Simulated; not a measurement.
# Magnetic order in a calculation of FeO

FeO, monoclinic, space group C2/m (No. 12). Collinear spins, LDA+U. Red arrows stand for moments up, blue ones for moments down; the arrows' direction in space is only a way to draw them. Other atoms are drawn small. Thin lines mark a cell that repeats in the calculation.

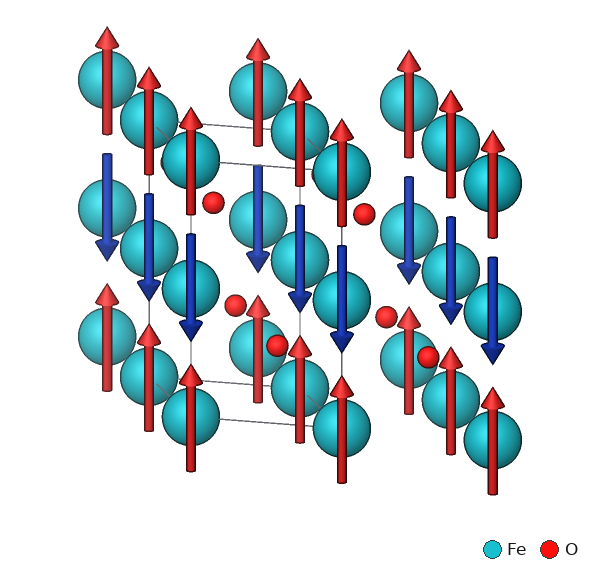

The Fe atoms carry 3.46 μB each, as the program attributes them to the atoms. Counted once each, as many moments point up as down, so the order is antiferromagnetic; the picture shows some atoms more than once. Seen from any one Fe atom, both Fe at 2.64 Å are antiparallel; both Fe at 3.05 Å are parallel; all four Fe at 3.09 Å are parallel. Whether this order is the lowest in energy takes runs of other orders to tell.

Run time: 6.8 s on 2 threads of Arm Neoverse V2, shared host (SCF, LDA+U, spin-polarised, FeO, 4 atoms, k-mesh 8×8×4, cutoff 420 eV).
